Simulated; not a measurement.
# Magnetic couplings in MnRh

MnRh, tetragonal, space group P4/mmm (No. 123); a = 2.779 Å and c = 3.560 Å. The couplings belong to the antiferromagnetic state, computed with PBEsol (a plane-wave cutoff of 420 eV and 7 × 14 × 12 k-points for the magnetic cell of 4 atoms); the moments are 3.15 μB on Mn, counted near the atoms alone. They come from small turns of the moments, whose directions were held while everything else could respond. J is defined by E = −Σ J(ij) e(i)·e(j), with unit vectors along the moments and each pair counted twice, so positive values favour parallel moments.

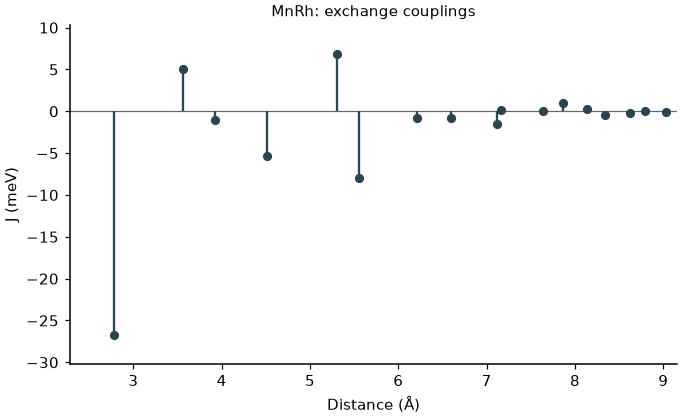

The strongest coupling, −26.8 meV, joins Mn–Mn pairs 2.78 Å apart (4 neighbours) and favours antiparallel moments. The next strongest, −7.95 meV at 5.56 Å, also favours antiparallel moments. No pair farther apart than 5.56 Å has more than a tenth of the largest coupling (pairs were taken out to 11.0 Å). Not all pairs are satisfied: 21 % of the summed |J| works against the order that the crystal takes in this run. As a check, the couplings were set against total energies of other collinear orders: the costliest of the four lies 361.5 meV a magnetic atom above this state in self-consistent runs, and 305.3 meV by the couplings. This is the order of the calculation; it isn't set against experiment here.

Run times and hardware (PBEsol, spin-polarised, MnRh, cutoff 420 eV), all on 4 threads of Intel Xeon Platinum 8488C (Sapphire Rapids), shared host:

| run | atoms | k-mesh | wall time |
| --- | --- | --- | --- |
| SCF | 2 | 14×14×12 | 4.8 s |
| SCF | 4 | 14×11×11 | 12 s |
| SCF | 4 | 14×7×12 | 9.4 s |
| SCF | 4 | 14×14×6 | 5.7 s |
| SCF, exchange couplings and bands, from a saved state | 4 | 7×14×12 | 7.2 min |

Each time is that of one step. Some steps read the files of earlier runs, which need not all be listed here.
